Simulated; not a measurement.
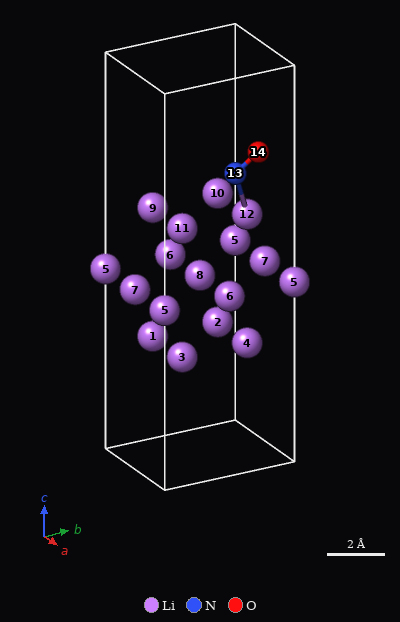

Fig. 1: The structure (ball-and-stick view of the cell of the calculation, with the vacuum cut short, seen slightly off an axis; atoms are numbered from 1 in the order of the input).

Run report: Li12NO, single-point calculation (part 1 of 2)

System: Li12NO (slab, 14 atoms in the cell).
Method: DFT PBE, scalar-relativistic, plane waves, PAW, spin-polarised.

The structure derives from an entry of the Crystallography Open Database. Figures and captions count atoms from 1; the log counts them from 0 in places.

The program's output:
```
Engine: dft, aarch64-unknown-linux-gnu
Pseudopotentials: kind: paw
Pseudopotential: Li, paw, valence charge 3, recommended cutoff 420 eV (normal), Li.paw
Pseudopotential: N, paw, valence charge 5, recommended cutoff 420 eV (normal), N.paw
Pseudopotential: O, paw, valence charge 6, recommended cutoff 420 eV (normal), O.paw
Functional definition: PBE
  parameter kappa = 0.804
  parameter beta = 0.06672455060314922
  exchange = pbe_x(kappa = kappa, mu = beta*pi^2/3)
  correlation = pbe_c(beta = beta)
Crystal: 14 atoms, lattice volume = 755.885 Å³
Basis set: ecut = 420 eV, 14709 PW (Γ), exchange–correlation on 80×80×320 points (8 copies of the dense FFT grid, shifted against one another)
Bands: 38, of which v1, the nominal top of the filled ones, is band 24 counted from 1 (23 counted from 0)
Symmetry: 1 space group operations
k-points: 13 of 25 (time reversal used)
Non-local potential: Li, projectors of the file, l = 0: 3, l = 1: 2, l = 2: 1
Non-local potential: N, projectors of the file, l = 0: 2, l = 1: 2, l = 2: 1
Non-local potential: O, projectors of the file, l = 0: 2, l = 1: 2, l = 2: 1
PAW form: soft (Blöchl's): semilocal exchange-correlation on the pseudo side does not see the compensation charge
PAW one-centre angular grid: Li, 110 points (default); XC on 64 Gauss nodes
PAW one-centre angular grid: N, 110 points (default); XC on 64 Gauss nodes
PAW one-centre angular grid: O, 110 points (default); XC on 64 Gauss nodes
Initial density: superposition of atomic densities (neutral atoms: chi_scale 0, normalization atom)
Starting moments: Σ|m| = 1 μB on 1 of 14 sites
Initial wavefunctions: pseudopotential atomic-orbital guess
Functional: x = pbe(κ = 0.804, μ = 0.2195149727645171), c = pbe(β = 0.06672455060314922)
SCF iter   1: F=—  HF=-3405.856750 eV  |F-HF|=—  |Δ(HF+E_count)|=         —  Δρ=1.41e-2 (↑1.41e-2 ↓9.57e-3)  dr2=1.39e1  dr2_m=3.93e-1  M=1.358 μB ∫|m|=1.549 μB  β_m=1.00  ethr=3.10e-3  p=0.000 e·Å  D=5.66e-7 V/Å  ΔV_dip=-0.00 eV  dr2_dipole=6.87e-1  V_vac-E_F(+/−)=6.34/6.34 eV  ⟨swp⟩=14.8  Hψ=7368  notcnv=0  defer=18
efield: sawtooth ramp at fractional position 0.8201 (placed from the atoms, in the widest stretch of the axis that holds none; the zero of the levels goes with the place), width 0.0400; the density the first Hamiltonian is built on has a dipole p = 0.000 e·Å; the dipole correction subtracts the counter field D = 5.66e-7 V/Å, which shifts the + side's vacuum level by -0.00 eV against the − side's; the planar-averaged density in the ramp window peaks in size at 1.3e-6 e/Å³
preconditioner: auto → LDOS  [metal: Δε(μ)=0.006 eV  Ē_g=5.783 eV  σ=0.100 eV  W_gap=0.03  n_scr=66 (ndim 8)  ℏωp=5.9 eV  f_vac=0.519  D(μ)=7.11/eV (n_scr^D=30)]
spin=Collinear: LDOS preconditioning applied to the charge; magnetization (m = ρ↑ − ρ↓) channel mixes plain (no charge-response kernel on spin).
SCF iter   2: F=—  HF=-3404.004415 eV  |F-HF|=—  |Δ(HF+E_count)|=    1.85e0  Δρ=9.62e-3 (↑9.62e-3 ↓5.25e-3)  dr2=4.82e0  dr2_m=7.45e-2  M=1.612 μB ∫|m|=1.847 μB  β_m=1.00  ethr=3.10e-3  p=-0.236 e·Å  D=-5.65e-2 V/Å  ΔV_dip=1.28 eV  dr2_dipole=2.29e-1  V_vac-E_F(+/−)=5.84/4.56 eV  ⟨swp⟩=2.1  Hψ=1694  notcnv=0  defer=165  κ⁻¹=1.0e0(r=1)
SCF iter   3: F=—  HF=-3403.250651 eV  |F-HF|=—  |Δ(HF+E_count)|=   7.54e-1  Δρ=2.75e-3 (↑2.54e-3 ↓2.75e-3)  dr2=2.30e0  dr2_m=1.13e-2  M=1.491 μB ∫|m|=1.724 μB  β_m=0.30  ethr=3.10e-3  p=-0.441 e·Å  D=-1.06e-1 V/Å  ΔV_dip=2.40 eV  dr2_dipole=1.13e0  V_vac-E_F(+/−)=5.14/2.75 eV  ⟨swp⟩=2.8  Hψ=1416  notcnv=0  defer=166  κ⁻¹=5.7e-2(r=2)
SCF iter   4: F=—  HF=-3403.233441 eV  |F-HF|=—  |Δ(HF+E_count)|=   1.72e-2  Δρ=2.81e-3 (↑2.81e-3 ↓2.39e-3)  dr2=8.28e-1  dr2_m=2.62e-3  M=1.594 μB ∫|m|=1.820 μB  β_m=0.30  ethr=3.10e-3  p=-0.358 e·Å  D=-8.57e-2 V/Å  ΔV_dip=1.94 eV  dr2_dipole=2.76e-1  V_vac-E_F(+/−)=5.15/3.21 eV  ⟨swp⟩=1.1  Hψ=1186  notcnv=0  defer=165  κ⁻¹=2.3e-3(r=3)
SCF iter   5: F=—  HF=-3403.246250 eV  |F-HF|=—  |Δ(HF+E_count)|=   1.28e-2  Δρ=1.92e-3 (↑1.92e-3 ↓1.54e-3)  dr2=9.92e-1  dr2_m=2.35e-3  M=1.605 μB ∫|m|=1.844 μB  β_m=0.30  ethr=1.76e-3  p=-0.094 e·Å  D=-2.25e-2 V/Å  ΔV_dip=0.51 eV  dr2_dipole=4.40e-1  V_vac-E_F(+/−)=4.47/3.96 eV  ⟨swp⟩=2.6  Hψ=1167  notcnv=0  defer=166  κ⁻¹=8.7e-5(r=4)
SCF iter   6: F=—  HF=-3403.189215 eV  |F-HF|=—  |Δ(HF+E_count)|=   5.70e-2  Δρ=9.38e-4 (↑8.42e-4 ↓9.38e-4)  dr2=3.78e-2  dr2_m=2.47e-3  M=1.584 μB ∫|m|=1.813 μB  β_m=0.30  ethr=1.76e-3  p=-0.188 e·Å  D=-4.51e-2 V/Å  ΔV_dip=1.02 eV  dr2_dipole=1.42e-2  V_vac-E_F(+/−)=4.49/3.46 eV  ⟨swp⟩=1.7  Hψ=963  notcnv=0  defer=166  κ⁻¹=5.9e-5(r=5)
SCF iter   7: F=—  HF=-3403.204737 eV  |F-HF|=—  |Δ(HF+E_count)|=   1.55e-2  Δρ=6.85e-4 (↑6.65e-4 ↓6.85e-4)  dr2=1.23e-2  dr2_m=2.72e-3  M=1.573 μB ∫|m|=1.805 μB  β_m=0.30  ethr=8.04e-5  p=-0.191 e·Å  D=-4.57e-2 V/Å  ΔV_dip=1.04 eV  dr2_dipole=1.87e-3  V_vac-E_F(+/−)=4.47/3.43 eV  ⟨swp⟩=2.1  Hψ=983  notcnv=0  defer=167  κ⁻¹=1.7e-5(r=6)
SCF iter   8: F=—  HF=-3403.207978 eV  |F-HF|=—  |Δ(HF+E_count)|=   3.24e-3  Δρ=6.64e-4 (↑6.64e-4 ↓5.30e-4)  dr2=2.57e-3  dr2_m=2.25e-3  M=1.574 μB ∫|m|=1.807 μB  β_m=0.30  ethr=2.61e-5  p=-0.197 e·Å  D=-4.72e-2 V/Å  ΔV_dip=1.07 eV  dr2_dipole=3.29e-4  V_vac-E_F(+/−)=4.42/3.35 eV  ⟨swp⟩=1.6  Hψ=1014  notcnv=0  defer=168  κ⁻¹=9.5e-6(r=7)
SCF iter   9: F=—  HF=-3403.209885 eV  |F-HF|=—  |Δ(HF+E_count)|=   1.91e-3  Δρ=4.33e-4 (↑4.33e-4 ↓4.30e-4)  dr2=1.80e-3  dr2_m=1.21e-3  M=1.588 μB ∫|m|=1.822 μB  β_m=0.30  ethr=5.48e-6  p=-0.200 e·Å  D=-4.78e-2 V/Å  ΔV_dip=1.08 eV  dr2_dipole=9.62e-4  V_vac-E_F(+/−)=4.41/3.33 eV  ⟨swp⟩=2.0  Hψ=979  notcnv=0  defer=168  κ⁻¹=9.9e-7(r=8)
SCF iter  10: F=—  HF=-3403.210981 eV  |F-HF|=—  |Δ(HF+E_count)|=   1.10e-3  Δρ=3.47e-4 (↑3.10e-4 ↓3.47e-4)  dr2=6.86e-4  dr2_m=7.18e-4  M=1.597 μB ∫|m|=1.834 μB  β_m=0.30  ethr=3.83e-6  p=-0.197 e·Å  D=-4.72e-2 V/Å  ΔV_dip=1.07 eV  dr2_dipole=2.96e-4  V_vac-E_F(+/−)=4.40/3.33 eV  ⟨swp⟩=1.0  Hψ=863  notcnv=0  defer=168  κ⁻¹=3.8e-7(r=8)
SCF iter  11: F=—  HF=-3403.211538 eV  |F-HF|=—  |Δ(HF+E_count)|=   5.57e-4  Δρ=2.66e-4 (↑2.28e-4 ↓2.66e-4)  dr2=2.84e-4  dr2_m=4.02e-4  M=1.608 μB ∫|m|=1.848 μB  β_m=1.00  ethr=1.46e-6  p=-0.193 e·Å  D=-4.63e-2 V/Å  ΔV_dip=1.05 eV  dr2_dipole=6.61e-5  V_vac-E_F(+/−)=4.39/3.34 eV  ⟨swp⟩=2.2  Hψ=1042  notcnv=0  defer=168  κ⁻¹=4.1e-7(r=8)
SCF iter  12: F=—  HF=-3403.212329 eV  |F-HF|=—  |Δ(HF+E_count)|=   7.91e-4  Δρ=1.51e-4 (↑1.51e-4 ↓1.27e-4)  dr2=3.61e-4  dr2_m=9.98e-5  M=1.617 μB ∫|m|=1.863 μB  β_m=0.30  ethr=6.04e-7  p=-0.194 e·Å  D=-4.65e-2 V/Å  ΔV_dip=1.05 eV  dr2_dipole=8.16e-5  V_vac-E_F(+/−)=4.40/3.34 eV  ⟨swp⟩=2.0  Hψ=1136  notcnv=0  defer=168  κ⁻¹=5.0e-7(r=8)
SCF iter  13: F=—  HF=-3403.212508 eV  |F-HF|=—  |Δ(HF+E_count)|=   1.79e-4  Δρ=1.36e-4 (↑1.36e-4 ↓1.15e-4)  dr2=4.31e-4  dr2_m=7.24e-5  M=1.619 μB ∫|m|=1.867 μB  β_m=1.20  ethr=6.04e-7  p=-0.194 e·Å  D=-4.65e-2 V/Å  ΔV_dip=1.06 eV  dr2_dipole=1.10e-4  V_vac-E_F(+/−)=4.40/3.34 eV  ⟨swp⟩=1.0  Hψ=820  notcnv=0  defer=168
Mixer restart at iter 13: flushing history
spin-set hold released at iteration 13 (site moments contracting): the magnetisation degrees of freedom join the quasi-Newton model from the next iteration; the mixer history was flushed
SCF iter  14: F=—  HF=-3403.212711 eV  |F-HF|=—  |Δ(HF+E_count)|=   2.03e-4  Δρ=1.05e-4 (↑1.05e-4 ↓9.04e-5)  dr2=7.30e-4  dr2_m=8.66e-6  M=1.628 μB ∫|m|=1.881 μB  β_m=0.46  ethr=6.04e-7  p=-0.194 e·Å  D=-4.64e-2 V/Å  ΔV_dip=1.05 eV  dr2_dipole=1.88e-4  V_vac-E_F(+/−)=4.39/3.34 eV  ⟨swp⟩=2.0  Hψ=1114  notcnv=0  defer=168
density mixer auto → msr1: a metal under ldos (density of states about μ 1.36 of a free-electron gas's, 66 screened modes)
SCF iter  15: F=—  HF=-3403.212702 eV  |F-HF|=—  |Δ(HF+E_count)|=   9.18e-6  Δρ=8.25e-5 (↑5.51e-5 ↓8.25e-5)  dr2=2.35e-4  dr2_m=1.34e-5  M=1.628 μB ∫|m|=1.881 μB  β_m=0.73  ethr=6.04e-7  p=-0.194 e·Å  D=-4.64e-2 V/Å  ΔV_dip=1.05 eV  dr2_dipole=5.50e-5  V_vac-E_F(+/−)=4.39/3.34 eV  ⟨swp⟩=1.0  Hψ=820  notcnv=0  defer=168
SCF iter  16: F=—  HF=-3403.212802 eV  |F-HF|=—  |Δ(HF+E_count)|=   9.94e-5  Δρ=4.31e-5 (↑4.31e-5 ↓3.09e-5)  dr2=1.91e-5  dr2_m=7.55e-6  M=1.638 μB ∫|m|=1.896 μB  β_m=0.87  ethr=5.00e-7  p=-0.193 e·Å  D=-4.62e-2 V/Å  ΔV_dip=1.05 eV  dr2_dipole=3.04e-6  V_vac-E_F(+/−)=4.39/3.34 eV  ⟨swp⟩=2.0  Hψ=1029  notcnv=0  defer=168
SCF iter  17: F=—  HF=-3403.212811 eV  |F-HF|=—  |Δ(HF+E_count)|=   8.96e-6  Δρ=1.05e-5 (↑1.05e-5 ↓1.05e-5)  dr2=9.57e-7  dr2_m=6.24e-7  M=1.641 μB ∫|m|=1.903 μB  β_m=0.93  ethr=4.07e-8  p=-0.193 e·Å  D=-4.62e-2 V/Å  ΔV_dip=1.05 eV  dr2_dipole=1.75e-7  V_vac-E_F(+/−)=4.39/3.34 eV  ⟨swp⟩=2.0  Hψ=1163  notcnv=0  defer=168
SCF iter  18: F=—  HF=-3403.212825 eV  |F-HF|=—  |Δ(HF+E_count)|=   1.49e-5  Δρ=7.25e-6 (↑7.25e-6 ↓6.92e-6)  dr2=2.27e-7  dr2_m=3.23e-7  M=1.643 μB ∫|m|=1.907 μB  β_m=0.97  ethr=2.04e-9  p=-0.193 e·Å  D=-4.62e-2 V/Å  ΔV_dip=1.05 eV  dr2_dipole=3.12e-8  V_vac-E_F(+/−)=4.39/3.34 eV  ⟨swp⟩=3.0  Hψ=1302  notcnv=0  defer=168
SCF iter  19: F=—  HF=-3403.212833 eV  |F-HF|=—  |Δ(HF+E_count)|=   7.25e-6  Δρ=4.85e-6 (↑4.77e-6 ↓4.85e-6)  dr2=9.61e-8  dr2_m=1.39e-7  M=1.644 μB ∫|m|=1.910 μB  β_m=0.98  ethr=2.13e-10  p=-0.193 e·Å  D=-4.62e-2 V/Å  ΔV_dip=1.05 eV  dr2_dipole=2.15e-11  V_vac-E_F(+/−)=4.39/3.34 eV  ⟨swp⟩=24.5  Hψ=9229  notcnv=0
SCF iter  20: F=—  HF=-3403.212837 eV  |F-HF|=—  |Δ(HF+E_count)|=   4.60e-6  Δρ=2.86e-6 (↑2.86e-6 ↓2.52e-6)  dr2=5.12e-8  dr2_m=4.26e-8  M=1.645 μB ∫|m|=1.913 μB  β_m=0.99  ethr=2.05e-10  p=-0.193 e·Å  D=-4.62e-2 V/Å  ΔV_dip=1.05 eV  dr2_dipole=1.06e-8  V_vac-E_F(+/−)=4.39/3.34 eV  ⟨swp⟩=11.8  Hψ=6784  notcnv=0
SCF iter  21: F=—  HF=-3403.212839 eV  |F-HF|=—  |Δ(HF+E_count)|=   1.57e-6  Δρ=1.36e-6 (↑1.36e-6 ↓1.09e-6)  dr2=1.88e-8  dr2_m=7.79e-9  M=1.646 μB ∫|m|=1.915 μB  β_m=1.00  ethr=1.09e-10  p=-0.193 e·Å  D=-4.62e-2 V/Å  ΔV_dip=1.05 eV  dr2_dipole=3.05e-9  V_vac-E_F(+/−)=4.39/3.34 eV  ⟨swp⟩=12.1  Hψ=6176  notcnv=0
SCF iter  22: F=-3403.212839 eV  HF=-3403.212839 eV  |F-HF|=2.08e-8  |Δ(HF+E_count)|=   2.19e-7  Δρ=5.93e-7 (↑5.79e-7 ↓5.93e-7)  dr2=1.06e-9  dr2_m=2.05e-9  M=1.646 μB ∫|m|=1.916 μB  ethr=4.00e-11  p=-0.193 e·Å  D=-4.62e-2 V/Å  ΔV_dip=1.05 eV  dr2_dipole=7.57e-13  V_vac-E_F(+/−)=4.39/3.34 eV  ⟨swp⟩=11.1  Hψ=4953  notcnv=0
SCF 1 converged in 22 iterations: F = -3403.212839 eV  dr2 = 1.06e-9
  greatest PAW one-centre occupation: 1.000 electrons in one spin orbital (limit 2), on the Li atom at site 11 (counted from 0), in its partial waves of l = 0
```

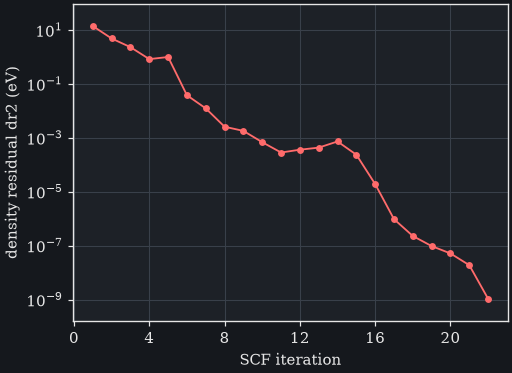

Fig. 2: Convergence of the self-consistent field: density residual dr2 against the SCF iteration. The residual falls almost steadily, with no more than small rises.

```
WARN: The output density's exchange-correlation potential varies sharply where the density is thin. Do not read a vacuum level from v_tot or v_xc, or from such a field of the output density. On a cell that repeats whose density bears no net charge and no dipole along the vacuum's axis use v_es (v_loc + v_h of the components); under efield.dipole_correction with no amplitude use v_es + v_field, which holds any external_charges[].barrier, or the levels of the report's work_function block, which leave it out; under a non-zero efield.amplitude the vacuum is tilted and has no level; on a cell that repeats and bears such a dipole with no correction it is tilted too, and efield.dipole_correction with no amplitude gives each side of its ramp a level where efield: is served; in a cell that repeats whose density bears a net charge (total_charge, or a fill off its count) it is curved and has none; of a slab under crystal.periodic whose density bears no net charge use v_es, which has a level on each side, short of where the two are joined; of another it falls or rises all the way out and has none; of a slab beside external_charges read slab_vacuum_level instead, which it has where they leave it neutral. The grid or the basis barely resolves most such structure, and the values can differ between equally converged runs; as a rule a tighter scf.convergence.dr2_threshold does not remove it. Where the density itself ripples (under the LDA too) a higher basis.ecutwfc lessens it. The files hold the spikes' plane waves up to the density's cutoff. Files: v_tot_of_output_density and the like, and their columns of v_z.tsv (output.write_potential); v_xc_of_output_density and the like, and their columns of v_comp_z.tsv (output.write_potential_components). Measured: with its Gaussian average of σ = 0.25 Å subtracted twice, the exchange-correlation potential is over 0.1 eV at 1354 of the grid points where the equally averaged density (valence and model cores) is under 1e-3 e/Å³, and 1.52 eV at the most among them, at an averaged density of 3.4e-7 e/Å³. The input density's (outcome.potential() and, of a run that writes arrays, v_tot and v_xc) is over 0.1 eV, so measured, at 815 points of its own thin density, 0.708 eV at the most. See output.write_potential in the manual, Limitations
SCF converged after 22 iterations
Magnetization: 1.6464 μB (24.3232 up, 22.6768 down)
Absolute magnetization: 1.9178 μB (∫|ρ↑−ρ↓|, with the PAW one-centre terms)
Spin contamination: 0.2394 ħ² per cell (⟨S²⟩ above its minimum at these occupations)
```

The PBE single point behind this (14 atoms in its input) took 43 s of wall time on 4 threads of Arm Neoverse V1, with a peak memory of 1.5 GiB. Launch command: `dft run input.yaml --threads 4 --pin off --max-ram 12288MiB --backend cpu --events-out ev --progress --plain --runs-dir out`. The host was shared with other jobs. The program was a development build.
